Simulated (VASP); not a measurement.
# The band structure of InGaP₂

InGaP₂ (space group R3m, No. 160); a = 4.055 Å and c = 19.903 Å. The plot shows bands computed with LDA in VASP (a plane-wave cutoff of 430 eV and 4 × 4 × 4 k-points). Dots are the computed points. Zero is the top of the valence band.

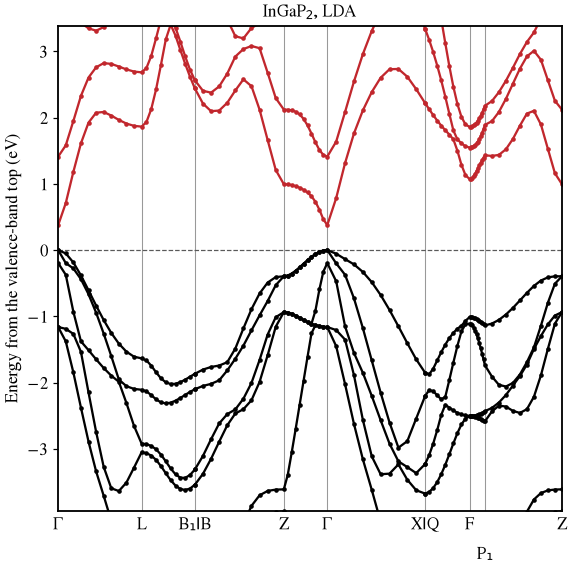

## Read from the plot

1. Where on the path is the highest filled state?
2. Where does the lowest empty state lie?
3. Is the gap on this path direct, and how large is it?

## Answers

1. At Γ.
2. At Γ.
3. Direct, 0.38 eV.

Spin–orbit coupling is left out; with In in the crystal it would split and shift some of these bands, gaps included. Whether InGaP₂ takes this structure at room conditions isn't tested here.

The run (VASP, SCF and bands, LDA, InGaP2, 4 atoms, k-mesh 4×4×4, cutoff 430 eV) took 2.4 min on 8 MPI ranks of AMD EPYC 7R43 (Zen 3), shared host.
